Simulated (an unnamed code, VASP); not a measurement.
# TePb: VASP beside the unnamed code

Aim: how closely do two programs agree when they are given the same cell, functional and k mesh?

Main program and level: unnamed code; plane waves, with VASP 6.6.1 beside it; band structure at r2SCAN-EpsX.

## Step 1: Set-up

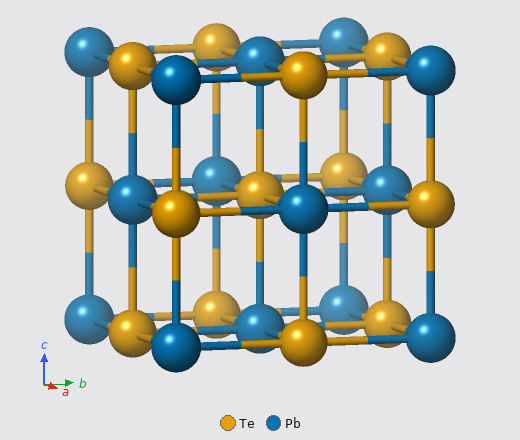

Start, viewed slightly off an axis; tellurium orange, lead blue. This picture shows the conventional cell, with its axes. Some periodic images of atoms are drawn too.

Structure file:

```cif
data_structure
_symmetry_space_group_name_H-M 'Fm-3m'
_symmetry_Int_Tables_number 225
_cell_length_a 6.4620
_cell_length_b 6.4620
_cell_length_c 6.4620
_cell_angle_alpha 90.000
_cell_angle_beta 90.000
_cell_angle_gamma 90.000
_cell_volume 269.84
loop_
_atom_site_label
_atom_site_type_symbol
_atom_site_symmetry_multiplicity
_atom_site_Wyckoff_symbol
_atom_site_fract_x
_atom_site_fract_y
_atom_site_fract_z
_atom_site_occupancy
Te1 Te 4 b 0.50000 0.00000 0.00000 1
Pb1 Pb 4 a 0.00000 0.00000 0.00000 1
```

## Step 2: unnamed code: band structure, r2SCAN-EpsX

The unnamed code runs on its default PAW (the set named soft_2) files.

The same path points are solved in both programs, so levels can be compared one by one.

The input, input.yaml:

```yaml
crystal:
  lattice:
    - [0.0, 3.231, 3.231]
    - [3.231, 0.0, 3.231]
    - [3.231, 3.231, 0.0]
  atoms:
    - { symbol: Te, position: [0.5, 0.5, 0.5] }
    - { symbol: Pb, position: [0.0, 0.0, 0.0] }
hamiltonian:
  xc: { exchange: r2scan, correlation: r2scan, exx: { coeff: 0.033 } }
  pseudopotentials: { kind: paw }
kpoints:
  mp_grid: { grid: [4, 4, 4] }
  band_path:
    path:
      - [0.0, 0.0, 0.0]
      - [0.5, 0.0, 0.5]
      - [0.5, 0.2, 0.7]
      - [0.4, 0.35, 0.75]
      - [0.15, 0.15, 0.3]
      - [0.2, 0.2, 0.2]
      - [0.5, 0.5, 0.5]
      - [0.55, 0.4, 0.55]
      - [0.6, 0.25, 0.65]
      - [0.5, 0.25, 0.75]
      - [0.5, 0.5, 0.5]
      - [0.375, 0.375, 0.75]
      - [0.5, 0.0, 0.5]
    npoints: 1
scf:
  occupations: { method: gaussian, width: 0.02 }
  n_extra_bands: 7
output:
  forces: true
  stress: true
  eigenvalues: true
```

Started as:

```console
$ dft run input.yaml --threads 4 --pin off --max-ram 9216MiB --backend cpu --events-out ev --progress --plain --runs-dir out
```

Numbers of over 12 decimals in the logs are rounded to 6 here.

Output:

```text
Warning: output.stress: scf.convergence.dr2_threshold = 1e-7 eV (the SCF's general default) is looser than the 2e-10 eV advised for a printed stress (1e-10 eV for each atom of the cell: 2). What an SCF threshold leaves in a stress goes as its square root, and in the free energy as the threshold itself, and one threshold admits the most on a small cell: [figures from the program's tests cut] Set scf.convergence.dr2_threshold to 2e-10 eV or tighter. The threshold is an SCF's pass mark: one that does not reach it within its budget of iterations ends unconverged, or closes short of it on a stop that the run arms, and scf.convergence.dr2_threshold's page says what that costs each kind of run
Warning: output.stress: scf.exx.energy_threshold = 1e-6 eV is looser than the 2e-8 eV advised for a stress under a hybrid functional (1e-8 eV for each atom of the cell: 2). Every SCF of the exchange loop can meet its threshold on dr2 while the loop round them stops early: no threshold on dr2 bounds what that leaves in the stress. Set scf.exx.energy_threshold to 2e-8 eV or tighter. The threshold is the loop's pass mark: a loop that does not reach it within its budget of cycles ends unconverged, and scf.exx.energy_threshold's page has the law
scf.n_extra_bands = 7 over 15 filled bands (N_el = 30.0): the run solves 22 bands
Engine: dft, x86_64-unknown-linux-gnu
Pseudopotentials: kind: paw
Pseudopotential: Te, paw, valence charge 16, recommended cutoff 500 eV (meta_gga), Te.paw
Pseudopotential: Pb, paw, valence charge 14, recommended cutoff 500 eV (meta_gga), Pb.paw
Functional definition: unnamed
  parameter a_1 = 0.033
  exchange = (1 - a_1)*r2scan_x + a_1*exact_x
  correlation = r2scan_c
Crystal: 2 atoms, lattice volume = 67.459 Å³
Basis set: ecut = 500 eV, 1687 PW (Γ), exchange–correlation on 144×144×144 points (64 copies of the dense FFT grid, shifted against one another)
Bands: 22, of which v1, the nominal top of the filled ones, is band 15 counted from 1 (14 counted from 0)
Symmetry: 48 space group operations
Space group: Fm-3m (ITA 225), of the structure as read, at distance tolerance 4.1e-5 Å
k-points: 8 of 64
Non-local potential: Te, projectors of the file, l = 0: 2, l = 1: 2, l = 2: 2, l = 3: 2
Non-local potential: Pb, projectors of the file, l = 0: 2, l = 1: 2, l = 2: 2, l = 3: 2
PAW form: soft (Blöchl's): semilocal exchange-correlation on the pseudo side does not see the compensation charge
PAW frozen core: Te, regenerated for the run's functional, and the local potential with it (the file was generated under x = pbe(κ = 0.804, μ = 0.219515), c = pbe(β = 0.066725))
PAW frozen core: Pb, regenerated for the run's functional, and the local potential with it (the file was generated under x = pbe(κ = 0.804, μ = 0.219515), c = pbe(β = 0.066725))
PAW one-centre angular grid: Te, 590 points (default); XC on 160 Gauss nodes
PAW one-centre angular grid: Pb, 590 points (default); XC on 160 Gauss nodes
Initial density: superposition of atomic densities (neutral atoms: chi_scale 0, normalization atom), corrected by the library's trained network
Initial wavefunctions: pseudopotential atomic-orbital guess
Functional: x = r2scan, c = r2scan; τ floored in thin density (d = 2e-4 eV/Å³), warm-up for x = 0.967 r2scan + 0.033 exact, c = r2scan; τ floored in thin density (d = 2e-4 eV/Å³)
SCF iter   1: F=—  HF=-18916.660394 eV  |F-HF|=—  |Δ(HF+E_count)|=         —  Δρ=4.67e-3  dr2=1.05e-2  dr2_τ=9.66e-4  ethr=1.77e-3  ⟨swp⟩=14.8  Hψ=886  notcnv=0
preconditioner: auto → none  [insulator: Δε(μ)=1.001 eV  Ē_g=17.873 eV  σ=0.020 eV  W_gap=1.00  n_scr=14 (ndim 8)  ℏωp=20.2 eV  f_vac=0.014  D(μ)=0.00/eV (n_scr^D=0)]
SCF iter   2: F=—  HF=-18916.665577 eV  |F-HF|=—  |Δ(HF+E_count)|=   5.18e-3  Δρ=1.52e-3  dr2=1.41e-3  dr2_τ=6.71e-5  ethr=3.51e-5  ⟨swp⟩=4.5  Hψ=493  notcnv=0  defer=9
iter 3 solved again at ethr=3.87e-7 eV; its pass at ethr=4.69e-6 eV (dr2=1.16e-4 eV) is discarded
SCF iter   3: F=—  HF=-18916.665841 eV  |F-HF|=—  |Δ(HF+E_count)|=   2.63e-4  Δρ=4.23e-4  dr2=1.19e-4  dr2_τ=6.20e-6  ethr=3.87e-7  ⟨swp⟩=3.4  Hψ=740  notcnv=0  defer=4
SCF iter   4: F=-18916.665844 eV  HF=-18916.665840 eV  |F-HF|=4.55e-6  |Δ(HF+E_count)|=   8.55e-7  Δρ=2.03e-4  dr2=1.85e-5  dr2_τ=3.83e-7  ethr=3.87e-7  ⟨swp⟩=3.8  Hψ=376  notcnv=0  defer=4
SCF 1 stopped early in 4 iterations: F = -18916.665844 eV  dr2 = 1.85e-5
  greatest PAW one-centre occupation: 0.997 electrons in one spin orbital (limit 2), on the Te atom at site 0 (counted from 0), in its partial waves of l = 2
Initial density: handed on by an earlier stage of this run
Initial wavefunctions: those handed on with the density
Functional: x = 0.967 r2scan + 0.033 exact, c = r2scan; τ floored in thin density (d = 2e-4 eV/Å³)
Frozen-core exchange: fock
SCF iter   1: F=—  HF=-18916.322318 eV  |F-HF|=—  |Δ(HF+E_count)|=         —  Δρ=5.07e-4  dr2=2.30e-4  dr2_τ=1.92e-6  ethr=6.16e-7  ⟨swp⟩=7.1  Hψ=713  notcnv=0
preconditioner: auto → none  [insulator: Δε(μ)=1.132 eV  Ē_g=18.119 eV  σ=0.020 eV  W_gap=1.00  n_scr=14 (ndim 8)  ℏωp=20.2 eV  f_vac=0.014  D(μ)=0.00/eV (n_scr^D=0)]
SCF iter   2: F=—  HF=-18916.322303 eV  |F-HF|=—  |Δ(HF+E_count)|=   1.58e-5  Δρ=1.05e-4  dr2=4.94e-6  dr2_τ=2.66e-7  ethr=6.16e-7  ⟨swp⟩=3.1  Hψ=328  notcnv=0
SCF iter   3: F=—  HF=-18916.322322 eV  |F-HF|=—  |Δ(HF+E_count)|=   1.94e-5  Δρ=2.59e-5  dr2=3.34e-7  dr2_τ=1.17e-8  ethr=1.57e-8  ⟨swp⟩=4.2  Hψ=422  notcnv=0
SCF iter   4: F=-18916.322322 eV  HF=-18916.322322 eV  |F-HF|=1.24e-8  |Δ(HF+E_count)|=   1.49e-7  Δρ=4.39e-6  dr2=1.18e-8  dr2_τ=6.47e-10  ethr=1.11e-9  ⟨swp⟩=3.2  Hψ=409  notcnv=0  defer=2
SCF 2 converged in 4 iterations: F = -18916.322322 eV  dr2 = 1.18e-8
hybrid outer 1: dexx = +1.180e-5 eV, tail = 3.59e-8 eV
Frozen-core exchange: fock
SCF iter   1: F=—  HF=-18916.322322 eV  |F-HF|=—  |Δ(HF+E_count)|=         —  Δρ=4.98e-6  dr2=1.71e-8  dr2_τ=6.91e-10  ethr=5.98e-10  ⟨swp⟩=8.4  Hψ=540  notcnv=0
preconditioner: auto → none  [insulator: Δε(μ)=1.132 eV  Ē_g=18.121 eV  σ=0.020 eV  W_gap=1.00  n_scr=14 (ndim 8)  ℏωp=20.2 eV  f_vac=0.014  D(μ)=0.00/eV (n_scr^D=0)]
SCF iter   2: F=-18916.322322 eV  HF=-18916.322322 eV  |F-HF|=4.61e-9  |Δ(HF+E_count)|=   1.38e-8  Δρ=2.26e-6  dr2=1.21e-9  dr2_τ=1.45e-10  ethr=5.69e-11  ⟨swp⟩=3.6  Hψ=346  notcnv=0
SCF 3 converged in 2 iterations: F = -18916.322322 eV  dr2 = 1.21e-9
  Residual-converged pass: ⟨swp⟩=3.6  Hψ=377  notcnv=0  max |occ|·‖R‖ = 2.4e-6 eV (tolerance 2.4e-6 eV)  dr2=1.20e-9  dr2_τ=1.43e-10  dr2_onsite=8.96e-10  max |Δocc| = 0.0e0
hybrid outer 2: dexx = +1.097e-10 eV, tail = 4.60e-9 eV, Δε = 1.10e-4 eV (about 4.73e-5 eV left of the loop's levels)
NSCF: frozen V_eff on 13 k-points
hybrid SCF converged: 2 outer / 6 inner (+4 warm-up), last move |dexx| = 1.10e-10 eV, tail = 4.60e-9 eV
Stability not checked: this state was not tested for a lower state beside it, because the functional holds exact exchange (a hybrid, or Hartree-Fock), whose exchange loop this test does not read (fock_operator; see scf.lower_state_search)
Free energy (F): -18916.322322 eV
Frozen-core exchange: fock
Harris-Foulkes:  -18916.322322 eV  (|F-HF|=4.61e-9)
Internal energy: -18916.322322 eV  (E = F + TS)
E sigma→0 (E₀):  -18916.322322 eV
Fermi energy:    9.091934 eV
--- Per-component energies (eV) ---
  E_band       = -345.497486
  E_kinetic    = 467.594942
  E_local      = -2387.407876  (includes V_loc(G=0)·N_el)
  E_nonlocal   = 40.380456
  E_hartree    = 1257.188511
  E_xc         = -314.471475
  E_vxc        = -249.383013  (∫ρ·V_xc dr)
  E_exx        = -11.724913  (= α·E_x^exact, valence–valence)
  E_paw        = -15116.181954  (= ΣΔE_a)
  E_vpaw       = -724.188930  (= ΣTr[D̂ρ^β])
  E_aug_tail   = -0.000022  (compensation charges beyond the density's cutoff)
  E_vtau       = 16.579257  (kinetic-family band-sum trace: ∫τ·v_τ [+ j·A + Jᵃ·Aᵃ] dr)
  E_ewald      = -2852.919164
  E_core_change = 1.219172  (= ΣΔE_core)
  E_smearing   = -0.000000  (= −TS)
  E_closure    = 0.000000  (closes the sum)
  Σ components = -18916.322322   (vs F -18916.322322, Δ=0.00e0)
--- Forces (eV/Å), atoms counted from 1 ---
  atom   1  Te     0.00000000    -0.00000000     0.00000000
  atom   2  Pb     0.00000000    -0.00000000    -0.00000000
  max |Σ_I F_I| component: 9.10e-29 eV/Å
--- Stress (GPa, compression-positive) ---
        1.511234      -0.000000       0.000000
       -0.000000       1.511234       0.000000
       -0.000000       0.000000       1.511234
  P = ⅓ Tr σ = 1.5112 GPa (15.112 kbar)
--- Band table (eV; the first three rows and the last of 8) ---
  k-point 0: bands = [... 11 lower, 2.8394, 6.9852, 6.9852, 6.9852, 13.0278, 13.0278, 13.0278, 14.8600, ... 3 higher]
  k-point 1: bands = [... 11 lower, 1.2340, 7.1669, 7.1669, 7.8394, 11.0373, 11.2897, 11.2897, 15.0206, ... 3 higher]
  k-point 2: bands = [... 11 lower, -0.4845, 7.4709, 7.4709, 8.5258, 9.6581, 10.0509, 10.0509, 17.6160, ... 3 higher]
  k-point 7: bands = [... 11 lower, 0.1778, 4.4808, 4.4808, 8.0661, 10.5323, 14.2515, 14.2515, 15.9504, ... 3 higher]
```

Wall time 31 s (4 threads of Intel Xeon Platinum 8375C at 2.90GHz (Ice Lake), shared host); peak memory 1.3 GiB; 1.8 min of CPU time.

Reading the cycles: dr2 is the Hartree energy of the density residual (eV), the measure of convergence; HF is the Harris–Foulkes estimate of the energy, which meets the free energy F at convergence.

## Step 3: VASP: band structure, r2SCAN-EpsX

The same cell, functional, mesh and smearing now go to VASP, with its own data sets and cutoff.

Lines of VASP's logs that name or quote its potential files are left out.

The input, INCAR:

```
SYSTEM = TePb
PREC = Accurate
ENCUT = 407
EDIFF = 1E-06
NELM = 100
ISMEAR = 0
SIGMA = 0.02
LREAL = .FALSE.
ALGO = Normal
LHFCALC = .TRUE.
AEXX = 0.033
METAGGA = R2SCAN
LASPH = .TRUE.
NBANDS = 16
PRECFOCK = Fast
HFRCUT = -1
LORBIT = 11
LWAVE = .FALSE.
LCHARG = .FALSE.
KPAR = 4
```

The input, POSCAR:

```
TePb
1.0
    0.0000000000      3.2310000000      3.2310000000
    3.2310000000      0.0000000000      3.2310000000
    3.2310000000      3.2310000000      0.0000000000
Te Pb
1 1
Direct
    0.5000000000      0.5000000000      0.5000000000
    0.0000000000      0.0000000000      0.0000000000
```

The input, KPOINTS:

```
Automatic mesh
0
Gamma
4 4 4
0 0 0
```

The input, KPOINTS_OPT:

```
Line mode
6
Line-mode
Reciprocal
  0.00000000   0.00000000   0.00000000 GAMMA
  0.50000000   0.00000000   0.50000000 X

  0.50000000   0.00000000   0.50000000 X
  0.50000000   0.25000000   0.75000000 W

  0.50000000   0.25000000   0.75000000 W
  0.37500000   0.37500000   0.75000000 K

  0.37500000   0.37500000   0.75000000 K
  0.00000000   0.00000000   0.00000000 GAMMA

  0.00000000   0.00000000   0.00000000 GAMMA
  0.50000000   0.50000000   0.50000000 L

  0.50000000   0.50000000   0.50000000 L
  0.62500000   0.25000000   0.62500000 U

  0.62500000   0.25000000   0.62500000 U
  0.50000000   0.25000000   0.75000000 W

  0.50000000   0.25000000   0.75000000 W
  0.50000000   0.50000000   0.50000000 L

  0.50000000   0.50000000   0.50000000 L
  0.37500000   0.37500000   0.75000000 K

  0.62500000   0.25000000   0.62500000 U
  0.50000000   0.00000000   0.50000000 X
```

Potentials, in the order of the species: Te and Pb_d (PBE family, release 64).

Started as:

```console
$ mpirun -np 4 vasp_std
```

Output:

```text
[banner, memory and clock lines left out]
running    4 mpi-ranks, on    1 nodes
 distrk:  each k-point on    1 cores,    4 groups
 distr:  one band on    1 cores,    1 groups

 POSCAR found type information on POSCAR TePb
 POSCAR found :  2 types and       2 ions
|                                                                             |
|               ----> ADVICE to this user running VASP <----                  |
|                                                                             |
|     You enforced a specific xc type in the INCAR file but a different       |
|     [... a line on the potential file left out ...]
|     I HOPE YOU KNOW WHAT YOU ARE DOING!                                     |
|                                                                             |

 LDA part: xc-table for (None), standard interpolation
 found WAVECAR, reading the header
 POSCAR, INCAR and KPOINTS ok, starting setup
 FFT: planning ... GRIDC
 FFT: planning ... GRID_SOFT
 FFT: planning ... GRID
 HFRCUT set to (new)   10.101303
 reading WAVECAR
 the WAVECAR file was read successfully
 initial charge from wavefunction
 entering main loop
       N       E                     dE             d eps       ncg     rms          rms(c)
DAV:   1    -0.805726079979E+02   -0.80573E+02   -0.35596E-01   304   0.680E+00    0.145E+00
DAV:   2    -0.805723908352E+02    0.21716E-03   -0.12968E-02   344   0.117E+00    0.100E+00
DAV:   3    -0.805722371222E+02    0.15371E-03   -0.13398E-03   336   0.392E-01    0.670E-01
DAV:   4    -0.805722869601E+02   -0.49838E-04   -0.26572E-04   368   0.180E-01    0.443E-01
DAV:   5    -0.805723219344E+02   -0.34974E-04   -0.50236E-05   328   0.839E-02    0.281E-01
DAV:   6    -0.805723389754E+02   -0.17041E-04   -0.14709E-05   336   0.440E-02    0.178E-01
DAV:   7    -0.805723466226E+02   -0.76472E-05   -0.47851E-06   336   0.239E-02    0.112E-01
DAV:   8    -0.805723499502E+02   -0.33276E-05   -0.18625E-06   352   0.141E-02    0.700E-02
DAV:   9    -0.805723513774E+02   -0.14272E-05   -0.72975E-07   256   0.861E-03    0.433E-02
DAV:  10    -0.805723519854E+02   -0.60796E-06   -0.40598E-07   224   0.602E-03
   1 F= -.80572352E+02 E0= -.80572352E+02  d E =-.526674E-20
 Start KPOINTS_OPT (optional k-point list driver)
k-point batch [1-8\60]
       N       E                     dE             ncg
DAV:   1     0.333308362625E+03   -0.27508E+04      256
DAV:   2    -0.885787768848E+03   -0.12191E+04      272
DAV:   3    -0.961257836612E+03   -0.75470E+02      360
DAV:   4    -0.963059013892E+03   -0.18012E+01      320
DAV:   5    -0.963129115401E+03   -0.70102E-01      376
DAV:   6    -0.963132282406E+03   -0.31670E-02      376
DAV:   7    -0.963132308469E+03   -0.26064E-04      376
DAV:   8    -0.963132308775E+03   -0.30552E-06      272
[...]
k-point batch [57-60\60]
       N       E                     dE             ncg
DAV:   1     0.253647222067E+04   -0.21858E+04      128
DAV:   2     0.192498112576E+04   -0.61149E+03      136
DAV:   3     0.188663442522E+04   -0.38347E+02      160
DAV:   4     0.188568755479E+04   -0.94687E+00      168
DAV:   5     0.188563427293E+04   -0.53282E-01      200
DAV:   6     0.188563149388E+04   -0.27791E-02      184
DAV:   7     0.188563147498E+04   -0.18899E-04      200
DAV:   8     0.188563147480E+04   -0.17806E-06      144
```

Hardware: 4 MPI ranks of Intel Xeon Platinum 8488C (Sapphire Rapids), shared host.

(Part 1 of 2 ends here.)

[Lines on the potential files, build, host, timing and source positions are cut from VASP's logs without a mark.]

[Logs are printed without paths, hosts, clocks, repeated set-up lines and the standing remarks that a program may print on its own settings, such as how far it seeks lower states.]

[Hosts, paths, dates, database ids (printed as entryN), source tags and the programs' standing remarks are cut or masked in the printed files.]
